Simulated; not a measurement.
# The cluster Mg2F4: a spread of methods and bases

Aim: run the cluster Mg2F4 under a spread of inputs, and see what each costs and gives.

Computed with an electronic-structure code, Gaussian basis. Level: the settings change from run to run.

## 1. The geometry

The structure was relaxed beforehand with PBE0-D4/def2-SVP.

6 atoms, charge 0, spin multiplicity 1.

Atoms are counted from 1 here; the program's logs count them from 0.

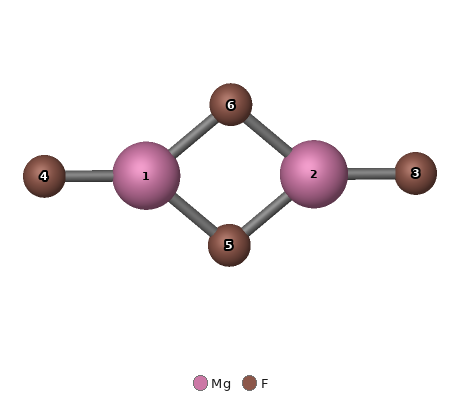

The structure; magnesium pink, fluorine brown; atoms are numbered from 1 in the order of the file.

## 2. wB97M-V/6-31G

Set apart from the defaults: atoms shaken by 0.15 Å.

in.yaml

```yaml
crystal:
  periodic: [false, false, false]
  atoms:
    - {symbol: Mg, position_ang: [-0.118413, 1.076351, -0.821508]}
    - {symbol: Mg, position_ang: [-0.433143, -1.167128, 1.163105]}
    - {symbol: F, position_ang: [-0.514033, -2.586930, 1.646729]}
    - {symbol: F, position_ang: [0.687500, 2.440957, -1.838739]}
    - {symbol: F, position_ang: [-0.117765, 0.869039, 0.919730]}
    - {symbol: F, position_ang: [0.318517, -0.508548, -1.018644]}
basis:
  gaussian: {orbitals: 6-31G}
hamiltonian: {xc: {name: wB97M-V}}
scf: {omitted_lower_state_checks: [starts]}
output: {forces: true}
```

The run is started by

```bash
dft run in.yaml --threads 4 --pin off --events-out ev --progress --plain --max-ram 3916MiB
```

Log:

```text
Functional definition: wB97M-V
  name "wB97M-V"
  cite "Mardirossian & Head-Gordon, J. Chem. Phys. 144, 214110 (2016) doi:10.1063/1.4952647"
  cite "Becke, J. Chem. Phys. 107, 8554 (1997) doi:10.1063/1.475007"
  cite "Vydrov & Van Voorhis, J. Chem. Phys. 133, 244103 (2010) doi:10.1063/1.3521275"
  # Of w^i u^j: cxij and so on, Table III.
  parameter omega = 0.3/bohr
  parameter cx = 0.15
  parameter cx01 = 1.007
  parameter cx10 = 0.259
  parameter css00 = 0.443
  parameter css04 = -1.437
  parameter css10 = -4.535
  parameter css20 = -3.390
  parameter css43 = 4.278
  parameter cos00 = 1.000
  parameter cos10 = 1.358
  parameter cos20 = 2.924
  parameter cos21 = -8.812
  parameter cos60 = -1.390
  parameter cos61 = 9.142
  parameter b = 6.0
  parameter c = 0.01
  gx(w, u) = 1 - cx + cx01*u + cx10*w
  gss(w, u) = css00 + css04*u^4 + css10*w + css20*w^2 + css43*w^4*u^3
  gos(w, u) = cos00 + cos10*w + (cos20 + cos21*u)*w^2 + (cos60 + cos61*u)*w^6
  exchange = spin_sum(e_x_unif_sr(omega)*gx(b97_w, b97_u_x)) + cx*exact_x_sr(omega) + exact_x_lr(omega)
  correlation = spin_sum(e_c_pw_mod_same_spin*gss(b97_w, b97_u_same))
      + integral(e_c_pw_mod_opposite_spin*gos(b97_w_opposite, b97_u_opposite)) + vv10(b, c)
these checks for a lower state are left out or cut short: starts
585 factors; integrals over basis functions are off by at most 1.8e-4 eV
272 factors; integrals over basis functions are off by at most 2.1e-5 eV
mean field evaluation 1: about -21748.2256 eV, gradient 7.0e1 eV
mean field evaluation 2: about -21746.7297 eV, gradient 8.4e1 eV
mean field evaluation 4: about -21756.4550 eV, gradient 2.7e0 eV
mean field evaluation 8: about -21756.5753 eV, gradient 2.0e-1 eV
mean field evaluation 16: about -21756.5754 eV, gradient 4.3e-5 eV
mean field -21756.57540695 eV, -799.5393990690 hartree, gradient 4.4e-5 eV, S^2 0.000000; 0 other end points of the search recorded, 0 dependent functions left out
the calculation of the forces begins
reference -21756.57547863 eV, -799.5394017033 hartree; 30, 30 occupied and 32, 32 virtual orbitals, 585 factors
Total energy: -21756.57547863 eV, -799.5394017033 hartree
Atom 0 at    -0.118413     1.076351    -0.821508 Å, force     0.923048     6.126469    -2.881489 eV/Å
Atom 1 at    -0.433143    -1.167128     1.163105 Å, force     2.028658    12.309146    -5.226787 eV/Å
Atom 2 at    -0.514033    -2.586930     1.646729 Å, force    -0.807061   -10.632595     3.803209 eV/Å
Atom 3 at     0.687500     2.440957    -1.838739 Å, force    -1.039761    -1.046074     0.948183 eV/Å
Atom 4 at    -0.117765     0.869039     0.919730 Å, force    -1.123687    -1.495535     2.841802 eV/Å
Atom 5 at     0.318517    -0.508548    -1.018644 Å, force     0.018803    -5.261411     0.515083 eV/Å
Dipole moment:    -1.035603    -0.287541     0.774608 e Å
Checks for a lower state left out: starts
```

Run time: 4.1 s. Hardware: 4 threads of Arm Neoverse V2, shared host.

Largest force 13.526 eV/Å, dipole 6.36 D.

## 3. wB97M-V/def2-TZVPP

in.yaml

```yaml
crystal:
  periodic: [false, false, false]
  atoms:
    - {symbol: Mg, position_ang: [0.336391, 1.152122, -0.812595]}
    - {symbol: Mg, position_ang: [-0.328940, -1.153681, 0.813889]}
    - {symbol: F, position_ang: [-0.747878, -2.547669, 1.800515]}
    - {symbol: F, position_ang: [0.726492, 2.551891, -1.803527]}
    - {symbol: F, position_ang: [-0.132305, 0.732712, 0.984274]}
    - {symbol: F, position_ang: [0.146239, -0.735365, -0.982556]}
basis:
  gaussian: {orbitals: def2-TZVPP}
hamiltonian: {xc: {name: wB97M-V}}
scf: {omitted_lower_state_checks: [starts]}
output: {forces: true}
```

The command is unchanged.

Log:

```text
Functional definition: wB97M-V
  name "wB97M-V"
  cite "Mardirossian & Head-Gordon, J. Chem. Phys. 144, 214110 (2016) doi:10.1063/1.4952647"
  cite "Becke, J. Chem. Phys. 107, 8554 (1997) doi:10.1063/1.475007"
  cite "Vydrov & Van Voorhis, J. Chem. Phys. 133, 244103 (2010) doi:10.1063/1.3521275"
  # Of w^i u^j: cxij and so on, Table III.
  parameter omega = 0.3/bohr
  parameter cx = 0.15
  parameter cx01 = 1.007
  parameter cx10 = 0.259
  parameter css00 = 0.443
  parameter css04 = -1.437
  parameter css10 = -4.535
  parameter css20 = -3.390
  parameter css43 = 4.278
  parameter cos00 = 1.000
  parameter cos10 = 1.358
  parameter cos20 = 2.924
  parameter cos21 = -8.812
  parameter cos60 = -1.390
  parameter cos61 = 9.142
  parameter b = 6.0
  parameter c = 0.01
  gx(w, u) = 1 - cx + cx01*u + cx10*w
  gss(w, u) = css00 + css04*u^4 + css10*w + css20*w^2 + css43*w^4*u^3
  gos(w, u) = cos00 + cos10*w + (cos20 + cos21*u)*w^2 + (cos60 + cos61*u)*w^6
  exchange = spin_sum(e_x_unif_sr(omega)*gx(b97_w, b97_u_x)) + cx*exact_x_sr(omega) + exact_x_lr(omega)
  correlation = spin_sum(e_c_pw_mod_same_spin*gss(b97_w, b97_u_same))
      + integral(e_c_pw_mod_opposite_spin*gos(b97_w_opposite, b97_u_opposite)) + vv10(b, c)
these checks for a lower state are left out or cut short: starts
1200 factors; their error is unknown
258 factors; integrals over basis functions are off by at most 2.1e-5 eV
mean field evaluation 1: about -21759.6383 eV, gradient 7.3e1 eV
mean field evaluation 2: about -21756.1490 eV, gradient 9.7e1 eV
mean field evaluation 4: about -21767.8656 eV, gradient 3.0e0 eV
mean field evaluation 8: about -21767.9250 eV, gradient 2.2e-2 eV
mean field -21767.92503235 eV, -799.9564901095 hartree, gradient 3.6e-5 eV, S^2 0.000000; 0 other end points of the search recorded, 0 dependent functions left out
the calculation of the forces begins
reference -21767.92510974 eV, -799.9564929532 hartree; 30, 30 occupied and 158, 158 virtual orbitals, 1200 factors
Total energy: -21767.92510974 eV, -799.9564929532 hartree
Atom 0 at     0.336391     1.152122    -0.812595 Å, force     0.000791     0.012556    -0.015786 eV/Å
Atom 1 at    -0.328940    -1.153681     0.813889 Å, force    -0.006502    -0.006256     0.002302 eV/Å
Atom 2 at    -0.747878    -2.547669     1.800515 Å, force     0.032202     0.095243    -0.069042 eV/Å
Atom 3 at     0.726492     2.551891    -1.803527 Å, force    -0.026049    -0.102901     0.073818 eV/Å
Atom 4 at    -0.132305     0.732712     0.984274 Å, force    -0.010441     0.056003     0.077358 eV/Å
Atom 5 at     0.146239    -0.735365    -0.982556 Å, force     0.010001    -0.054646    -0.068649 eV/Å
Dipole moment:     0.016542    -0.003481     0.003026 e Å
Checks for a lower state left out: starts
```

Run time: 5.5 s. Hardware: 4 threads of Arm Neoverse V2, shared host; peak memory 0.6 GiB.

Largest force 0.129 eV/Å, dipole 0.08 D.

## 4. RPBE/def2-mTZVP

This run has relativity set to scalar.

Changes to in.yaml since step 3:

```diff
@@ -10,4 +10,4 @@
 basis:
-  gaussian: {orbitals: def2-TZVPP}
-hamiltonian: {xc: {name: wB97M-V}}
+  gaussian: {orbitals: def2-mTZVP}
+hamiltonian: {xc: {name: RPBE}, pseudopotentials: {relativity: scalar}}
 scf: {omitted_lower_state_checks: [starts]}
```

Launched as before.

Log:

```text
Functional definition: RPBE
  name "RPBE"
  cite "Hammer, Hansen & Nørskov, Phys. Rev. B 59, 7413 (1999) doi:10.1103/PhysRevB.59.7413"
  cite "Perdew, Burke & Ernzerhof, Phys. Rev. Lett. 77, 3865 (1996) doi:10.1103/PhysRevLett.77.3865"
  parameter kappa = 0.804
  parameter beta = 0.06672455060314922
  exchange = rpbe_x(kappa = kappa, mu = beta*pi^2/3)
  correlation = pbe_c(beta = beta)
these checks for a lower state are left out or cut short: starts
942 factors; their error is unknown
mean field evaluation 1: about -21779.4225 eV, gradient 9.1e1 eV
mean field evaluation 2: about -21697.3882 eV, gradient 2.4e2 eV
mean field evaluation 4: about -21791.0367 eV, gradient 1.5e1 eV
mean field evaluation 8: about -21791.2780 eV, gradient 6.6e-2 eV
mean field evaluation 16: about -21791.2780 eV, gradient 2.0e-5 eV
mean field -21791.27798313 eV, -800.8146952212 hartree, gradient 2.0e-5 eV, S^2 0.000000; 0 other end points of the search recorded, 0 dependent functions left out
the calculation of the forces begins
reference -21791.27803767 eV, -800.8146972256 hartree; 30, 30 occupied and 74, 74 virtual orbitals, 942 factors
Total energy: -21791.27803767 eV, -800.8146972256 hartree
Relativity: scalar
Atom 0 at     0.336391     1.152122    -0.812595 Å, force     0.031836     0.105953    -0.081024 eV/Å
Atom 1 at    -0.328940    -1.153681     0.813889 Å, force    -0.028953    -0.100738     0.068803 eV/Å
Atom 2 at    -0.747878    -2.547669     1.800515 Å, force    -0.111982    -0.383638     0.269311 eV/Å
Atom 3 at     0.726492     2.551891    -1.803527 Å, force     0.107477     0.377645    -0.266240 eV/Å
Atom 4 at    -0.132305     0.732712     0.984274 Å, force    -0.074955     0.401197     0.540421 eV/Å
Atom 5 at     0.146239    -0.735365    -0.982556 Å, force     0.076576    -0.400418    -0.531271 eV/Å
Dipole moment:     0.016739    -0.003512     0.002981 e Å
Checks for a lower state left out: starts
```

Wall time 0.8 s (4 threads of Arm Neoverse V2, shared host).

Largest force 0.677 eV/Å, dipole 0.08 D.

## 5. All runs side by side

| level | charge | multiplicity | geometry | functions | energy (eV) | time |
| --- | --- | --- | --- | --- | --- | --- |
| wB97M-V/6-31G | 0 | 1 | shaken | 62 | -21756.575 | 4.1 s |
| wB97M-V/def2-TZVPP | 0 | 1 | relaxed | 188 | -21767.925 | 5.5 s |
| RPBE/def2-mTZVP | 0 | 1 | relaxed | 104 | -21791.278 | 0.8 s |

## 6. Results

| quantity | value |
| --- | --- |
| runs | 3 |
| quickest | RPBE/def2-mTZVP, 0.8 s |
| slowest | wB97M-V/def2-TZVPP, 5.5 s |
| spread of total energies, same state and geometry | 23.4 eV |
| dipole, same state and geometry | 0.08 to 0.08 D |

What this shows: Run time spans a factor of 7, from RPBE/def2-mTZVP to wB97M-V/def2-TZVPP. The jobs differ in tasks and options as well as level. Total energies at one charge and spin differ by 23 eV between levels, so only differences within one level mean anything. Some of these runs are scalar-relativistic and others not, which shifts the totals of all-electron atoms past neon by several eV an atom and more; core potentials, where a basis has them, take the core out of the total altogether. At the PBE0-D4/def2-SVP geometry and in the same state, the sound runs without point charges leave forces up to 0.68 eV/Å (RPBE/def2-mTZVP), against 13.5 eV/Å where the atoms were moved.
